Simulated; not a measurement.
**CrH4+ (quartet): one geometry, many settings**

What do other methods and options give for CrH4+ (quartet) at this geometry, and how long do they take?

Program: an electronic-structure code, Gaussian basis. Level of theory: the settings change from run to run. These are calculated values, not measurements.

16 further runs of the same task are left out: 5 that didn't finish, 11 set aside as unsound or not needed.

## (1) What is computed

The geometry is a PBE0/def2-TZVP stationary point (not a proven minimum) of the parent state, kept for this charge and spin.

5 atoms, charge 1, spin multiplicity 4.

Atoms are counted from 1 here; the program's logs count them from 0.

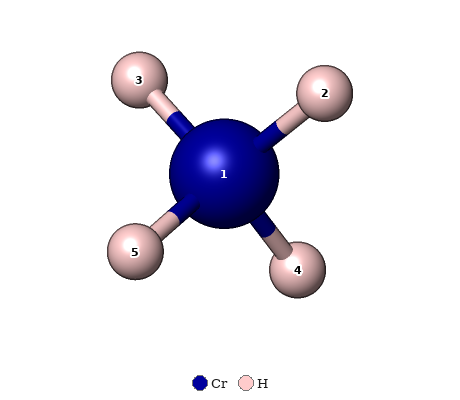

The geometry (chromium blue, hydrogen pink); atoms are numbered from 1 in the order of the file.

## (2) CCSD on ROHF/STO-3G

The input, in.yaml:

```yaml
crystal:
  periodic: [false, false, false]
  atoms:
    - {symbol: Cr, position_ang: [0.000000, 0.000000, 0.000000]}
    - {symbol: H, position_ang: [0.919905, 0.921316, 0.918584]}
    - {symbol: H, position_ang: [-0.921510, -0.917008, 0.921282]}
    - {symbol: H, position_ang: [-0.918360, 0.918550, -0.922890]}
    - {symbol: H, position_ang: [0.919965, -0.922858, -0.916975]}
basis:
  gaussian: {orbitals: STO-3G}
total_charge: 1
magnetization: {spin_polarized: false, initial_magnetization: 3}
correlation: {method: ccsd, electrons: outside_noble_gas}
accuracy: high
```

The run is started by

```console
dft run in.yaml --threads 1 --pin off --events-out ev --progress --plain --max-ram 2393MiB
```

Output:

```text
Functional definition: HF
  name "HF"
  cite "Fock, Z. Phys. 61, 126 (1930) doi:10.1007/BF01340294"
  parent pbe
  exchange = exact_x
  correlation = 0
447 factors; integrals over basis functions are off by at most 3.0e-9 eV
mean field evaluation 1: about -28139.0466 eV, gradient 2.8e1 eV
mean field evaluation 2: about -28139.1321 eV, gradient 2.7e1 eV
mean field evaluation 4: about -28141.9004 eV, gradient 1.8e0 eV
mean field evaluation 8: about -28141.9293 eV, gradient 1.2e-1 eV
mean field evaluation 16: about -28141.9299 eV, gradient 1.5e-3 eV
mean field evaluation 32: about -28142.1012 eV, gradient 1.3e0 eV
mean field evaluation 64: about -28141.9299 eV, gradient 9.3e-6 eV
mean field evaluation 96: about -28138.4952 eV, gradient 2.0e1 eV
mean field evaluation 128: about -28140.2486 eV, gradient 6.4e-6 eV
mean field evaluation 160: about -28142.2336 eV, gradient 2.9e0 eV
mean field evaluation 192: about -28141.8315 eV, gradient 7.5e0 eV
mean field evaluation 224: about -28142.3940 eV, gradient 1.6e-1 eV
mean field evaluation 256: about -28142.3929 eV, gradient 2.7e-1 eV
mean field evaluation 288: about -28141.1643 eV, gradient 1.4e-2 eV
mean field evaluation 320: about -28141.9142 eV, gradient 1.1e0 eV
mean field evaluation 352: about -28140.2466 eV, gradient 3.6e-1 eV
mean field evaluation 384: about -28140.4815 eV, gradient 2.0e-2 eV
mean field evaluation 416: about -28140.6643 eV, gradient 3.0e0 eV
mean field evaluation 448: about -28140.4845 eV, gradient 3.6e-1 eV
mean field evaluation 480: about -28139.7838 eV, gradient 2.5e-1 eV
mean field evaluation 512: about -28141.1643 eV, gradient 5.4e-3 eV
mean field evaluation 544: about -28139.9237 eV, gradient 5.0e-1 eV
mean field evaluation 576: about -28139.7411 eV, gradient 8.7e-2 eV
mean field evaluation 608: about -28140.0584 eV, gradient 3.4e-1 eV
mean field evaluation 640: about -28140.3834 eV, gradient 8.4e-2 eV
mean field evaluation 672: about -28140.1907 eV, gradient 4.2e-3 eV
mean field evaluation 704: about -28140.7609 eV, gradient 2.9e-1 eV
mean field evaluation 736: about -28141.9299 eV, gradient 1.6e-3 eV
mean field evaluation 768: about -28140.3451 eV, gradient 2.4e0 eV
mean field evaluation 800: about -28140.0614 eV, gradient 1.6e-2 eV
mean field evaluation 832: about -28137.6816 eV, gradient 4.8e-3 eV
mean field evaluation 864: about -28139.7918 eV, gradient 2.5e-4 eV
mean field evaluation 896: about -28138.5561 eV, gradient 1.4e0 eV
mean field evaluation 928: about -28137.0192 eV, gradient 2.4e0 eV
mean field evaluation 960: about -28137.5462 eV, gradient 3.8e-1 eV
mean field evaluation 992: about -28136.8862 eV, gradient 1.6e-1 eV
mean field evaluation 1024: about -28141.9298 eV, gradient 9.4e-2 eV
mean field evaluation 1056: about -28141.6491 eV, gradient 3.7e-4 eV
mean field evaluation 1088: about -28140.4815 eV, gradient 1.9e-4 eV
mean field evaluation 1120: about -28140.0610 eV, gradient 9.5e-2 eV
mean field evaluation 1152: about -28140.0614 eV, gradient 4.6e-3 eV
mean field evaluation 1184: about -28139.7903 eV, gradient 2.7e-1 eV
mean field evaluation 1216: about -28139.5966 eV, gradient 3.2e-2 eV
mean field evaluation 1248: about -28139.4382 eV, gradient 7.8e-3 eV
mean field evaluation 1280: about -28139.8761 eV, gradient 9.7e-4 eV
mean field evaluation 1312: about -28139.6078 eV, gradient 1.9e-1 eV
mean field evaluation 1344: about -28140.3954 eV, gradient 5.7e-4 eV
mean field -28142.39383546 eV, -1034.2138978534 hartree, gradient 6.3e-8 eV, S^2 3.750000; 40 other end points of the search recorded, 0 dependent functions left out
mean field evaluation 1376: about -28142.6556 eV, gradient 8.7e-1 eV
mean field evaluation 1408: about -28139.1561 eV, gradient 2.0e1 eV
mean field evaluation 1440: about -28142.7439 eV, gradient 9.2e-6 eV
mean field evaluation 1472: about -28143.0201 eV, gradient 2.7e-8 eV
mean field evaluation 1504: about -28141.9086 eV, gradient 6.8e-1 eV
mean field evaluation 1536: about -28142.0943 eV, gradient 7.9e0 eV
mean field evaluation 1568: about -28142.7439 eV, gradient 1.1e-2 eV
mean field evaluation 1600: about -28142.7439 eV, gradient 1.3e-7 eV
mean field evaluation 1632: about -28142.7440 eV, gradient 6.1e-3 eV
mean field evaluation 1664: about -28143.0199 eV, gradient 4.6e-2 eV
mean field evaluation 1696: about -28143.0746 eV, gradient 8.5e-2 eV
mean field evaluation 1728: about -28143.0329 eV, gradient 1.6e-1 eV
determinant -28142.39383546 eV, -1034.2138978534 hartree, with singles and doubles -28145.76948091 eV, -1034.3379505357 hartree
determinant -28141.92993861 eV, -1034.1968499589 hartree, with singles and doubles -28145.76833902 eV, -1034.3379085721 hartree
determinant -28141.64908165 eV, -1034.1865286557 hartree, with singles and doubles -28145.62173174 eV, -1034.3325208538 hartree
determinant -28141.16431431 eV, -1034.1687137844 hartree, with singles and doubles -28144.71824482 eV, -1034.2993183217 hartree
determinant -28141.13108144 eV, -1034.1674924991 hartree, with singles and doubles -28144.73949275 eV, -1034.3000991691 hartree
determinant -28140.74525149 eV, -1034.1533135102 hartree, with singles and doubles -28144.72539227 eV, -1034.2995809860 hartree
determinant -28140.48149393 eV, -1034.1436205986 hartree, with singles and doubles -28144.18451025 eV, -1034.2797039382 hartree
determinant -28140.39542301 eV, -1034.1404575505 hartree, with singles and doubles -28144.62685739 eV, -1034.2959598957 hartree
determinant -28140.38352720 eV, -1034.1400203875 hartree, with singles and doubles -28143.88656186 eV, -1034.2687545370 hartree
determinant -28140.30412576 eV, -1034.1371024385 hartree, with singles and doubles -28143.75249505 eV, -1034.2638276727 hartree
determinant -28140.24862001 eV, -1034.1350626399 hartree, with singles and doubles -28144.32171866 eV, -1034.2847462542 hartree
determinant -28140.19074214 eV, -1034.1329356674 hartree, with singles and doubles -28143.42443538 eV, -1034.2517717021 hartree
determinant -28140.06141780 eV, -1034.1281830855 hartree, with singles and doubles -28144.05859925 eV, -1034.2750767943 hartree
determinant -28139.87610383 eV, -1034.1213729226 hartree, with singles and doubles -28143.60094110 eV, -1034.2582581676 hartree
determinant -28139.79181789 eV, -1034.1182754715 hartree, with singles and doubles -28143.47413052 eV, -1034.2535979648 hartree
determinant -28139.74109391 eV, -1034.1164113997 hartree, with singles and doubles -28143.22956939 eV, -1034.2446105088 hartree
determinant -28139.59671448 eV, -1034.1111055535 hartree, with singles and doubles -28143.82882637 eV, -1034.2666327969 hartree
determinant -28139.54371031 eV, -1034.1091576862 hartree, with singles and doubles -28143.28200875 eV, -1034.2465376198 hartree
determinant -28139.43816986 eV, -1034.1052791460 hartree, with singles and doubles -28144.01934132 eV, -1034.2736340919 hartree
determinant -28139.19000411 eV, -1034.0961592231 hartree, with singles and doubles -28143.01431524 eV, -1034.2367000650 hartree
determinant -28142.39383546 eV, -1034.2138978534 hartree, with singles and doubles -28145.78014871 eV, -1034.3383425702 hartree
determinant -28141.92993861 eV, -1034.1968499589 hartree, with singles and doubles -28145.76681518 eV, -1034.3378525719 hartree
determinant -28141.64908165 eV, -1034.1865286557 hartree, with singles and doubles -28145.63250575 eV, -1034.3329167913 hartree
unrestricted determinant -28143.02008212 eV, -1034.2369119939 hartree, S^2 4.3385
9 core orbitals not correlated: weight in the atoms' cores, before any rotation towards them, 0.996 or more for the frozen orbitals, at most 0.002 for the correlated occupied ones
reference -28141.92993861 eV, -1034.1968499589 hartree; 6, 3 occupied and 7, 10 virtual orbitals, 447 factors
second order -2.27234754 eV of doubles, -0.13024647 eV of singles
cycle   1  -2.85946740 eV  change   -7.3e-1 eV  update   1.1e-1
cycle   2  -3.20772843 eV  change   -3.5e-1 eV  update   7.0e-2
cycle   3  -3.72450692 eV  change   -5.2e-1 eV  update   5.0e-2
cycle   4  -3.75214423 eV  change   -2.8e-2 eV  update   2.0e-2
cycle   5  -3.83840261 eV  change   -8.6e-2 eV  update   1.1e-2
cycle   6  -3.80658147 eV  change    3.2e-2 eV  update   6.0e-3
cycle   7  -3.82931924 eV  change   -2.3e-2 eV  update   3.4e-3
cycle   8  -3.83850473 eV  change   -9.2e-3 eV  update   2.0e-3
cycle   9  -3.83651501 eV  change    2.0e-3 eV  update   1.3e-3
cycle  10  -3.83614814 eV  change    3.7e-4 eV  update   7.1e-4
cycle  11  -3.83702080 eV  change   -8.7e-4 eV  update   3.1e-4
cycle  12  -3.83690224 eV  change    1.2e-4 eV  update   1.7e-4
cycle  13  -3.83684098 eV  change    6.1e-5 eV  update   9.9e-5
cycle  14  -3.83690241 eV  change   -6.1e-5 eV  update   5.4e-5
cycle  15  -3.83690053 eV  change    1.9e-6 eV  update   2.7e-5
cycle  16  -3.83690058 eV  change   -4.7e-8 eV  update   1.6e-5
cycle  17  -3.83689254 eV  change    8.0e-6 eV  update   8.1e-6
cycle  18  -3.83687695 eV  change    1.6e-5 eV  update   4.9e-6
cycle  19  -3.83688279 eV  change   -5.8e-6 eV  update   2.5e-6
cycle  20  -3.83688706 eV  change   -4.3e-6 eV  update   1.4e-6
cycle  21  -3.83688597 eV  change    1.1e-6 eV  update   1.0e-6
cycle  22  -3.83688424 eV  change    1.7e-6 eV  update   5.6e-7
cycle  23  -3.83688320 eV  change    1.0e-6 eV  update   3.5e-7
cycle  24  -3.83688303 eV  change    1.7e-7 eV  update   2.2e-7
cycle  25  -3.83688290 eV  change    1.3e-7 eV  update   1.4e-7
cycle  26  -3.83688292 eV  change   -1.5e-8 eV  update   1.1e-7
cycle  27  -3.83688306 eV  change   -1.4e-7 eV  update   8.2e-8
cycle  28  -3.83688290 eV  change    1.6e-7 eV  update   5.3e-8
cycle  29  -3.83688302 eV  change   -1.2e-7 eV  update   1.5e-7
cycle  30  -3.83688314 eV  change   -1.2e-7 eV  update   9.1e-8
cycle  31  -3.83688326 eV  change   -1.2e-7 eV  update   5.9e-8
cycle  32  -3.83688330 eV  change   -3.8e-8 eV  update   3.5e-8
cycle  33  -3.83688327 eV  change    2.6e-8 eV  update   2.3e-8
cycle  34  -3.83688325 eV  change    2.1e-8 eV  update   1.4e-8
cycle  35  -3.83688323 eV  change    2.2e-8 eV  update   9.8e-9
cycle  36  -3.83688324 eV  change   -7.6e-9 eV  update   5.7e-9
cycle  37  -3.83688325 eV  change   -9.5e-9 eV  update   3.3e-9
cycle  38  -3.83688325 eV  change   -1.5e-9 eV  update   1.9e-9
cycle  39  -3.83688325 eV  change   1.0e-10 eV  update   1.2e-9
cycle  40  -3.83688325 eV  change   7.0e-10 eV  update  5.9e-10
cycle  41  -3.83688325 eV  change   7.6e-10 eV  update  3.1e-10
cycle  42  -3.83688325 eV  change   4.0e-10 eV  update  1.7e-10
WARN: the results are in doubt because among natural orbitals full CI differs from the method by -0.153 eV
Total energy: -28145.76682186 eV, -1034.3378528174 hartree
In doubt: among natural orbitals full CI differs from the method by -0.153 eV
```

Wall time 2.4 s (1 thread of AMD EPYC 9B45, shared host).

From the report: correlation -3.8369 eV; T1 0.067; largest double amplitude 0.12. The program marks this result as in doubt; its last lines say why.

## (3) MP2 on UHF/def2-SVP

Edit in.yaml of step 2 so:

```diff
@@ -9,6 +9,6 @@
 basis:
-  gaussian: {orbitals: STO-3G}
+  gaussian: {orbitals: def2-SVP}
 total_charge: 1
-magnetization: {spin_polarized: false, initial_magnetization: 3}
-correlation: {method: ccsd, electrons: outside_noble_gas}
+magnetization: {spin_polarized: true, initial_magnetization: 3}
+correlation: {method: mp2, electrons: outside_noble_gas}
 accuracy: high
```

Same command.

Output:

```text
Functional definition: HF
  name "HF"
  cite "Fock, Z. Phys. 61, 126 (1930) doi:10.1007/BF01340294"
  parent pbe
  exchange = exact_x
  correlation = 0
1226 factors; integrals over basis functions are off by at most 3.8e-9 eV
mean field evaluation 1: about -28419.7297 eV, gradient 4.4e1 eV
mean field evaluation 2: about -28419.7737 eV, gradient 4.4e1 eV
mean field evaluation 4: about -28430.8303 eV, gradient 7.1e0 eV
mean field evaluation 8: about -28431.6761 eV, gradient 2.5e0 eV
mean field evaluation 16: about -28433.2506 eV, gradient 2.1e-1 eV
mean field evaluation 32: about -28340.8708 eV, gradient 4.2e1 eV
mean field evaluation 64: about -28275.8678 eV, gradient 6.6e1 eV
mean field evaluation 96: about -28400.6735 eV, gradient 2.2e1 eV
mean field evaluation 128: about -28412.3121 eV, gradient 2.5e1 eV
mean field evaluation 160: about -28424.4458 eV, gradient 2.1e1 eV
mean field evaluation 192: about -28432.6756 eV, gradient 2.5e-2 eV
mean field evaluation 224: about -28432.6757 eV, gradient 5.2e-7 eV
mean field evaluation 256: about -28432.6755 eV, gradient 5.8e-2 eV
mean field evaluation 288: about -28432.6757 eV, gradient 5.9e-7 eV
mean field evaluation 320: about -28434.0138 eV, gradient 8.3e-1 eV
mean field evaluation 352: about -28434.1732 eV, gradient 2.5e-8 eV
mean field evaluation 384: about -28432.6777 eV, gradient 1.5e-1 eV
mean field evaluation 416: about -28432.3722 eV, gradient 2.4e0 eV
mean field evaluation 448: about -28434.1321 eV, gradient 8.8e-1 eV
mean field evaluation 480: about -28425.2766 eV, gradient 2.5e1 eV
mean field evaluation 512: about -28428.1040 eV, gradient 2.8e0 eV
mean field evaluation 544: about -28431.7217 eV, gradient 1.6e-3 eV
mean field evaluation 576: about -28432.8439 eV, gradient 2.0e0 eV
mean field -28434.17319171 eV, -1044.9365914204 hartree, gradient 8.5e-8 eV, S^2 5.239995; 21 other end points of the search recorded, 0 dependent functions left out
9 core orbitals not correlated: weight in the atoms' cores, before any rotation towards them, 0.999 or more for the frozen orbitals, at most 0.000 for the correlated occupied ones
reference -28434.17319171 eV, -1044.9365914204 hartree; 6, 3 occupied and 36, 39 virtual orbitals, 1226 factors
second order -2.81974749 eV of doubles, -0.00000000 eV of singles
Total energy: -28436.99293919 eV, -1045.0402152293 hartree
```

Run time: 3.8 s. Hardware: 1 thread of AMD EPYC 9B45, shared host.

From the report: ⟨S²⟩ of the determinant 5.240 (pure quartet: 3.75). The determinant is far from a pure spin state, so its energy mixes those of several spin states (harmless only where they are near-degenerate, as at dissociation).

(Part 1 of 2 ends here.)
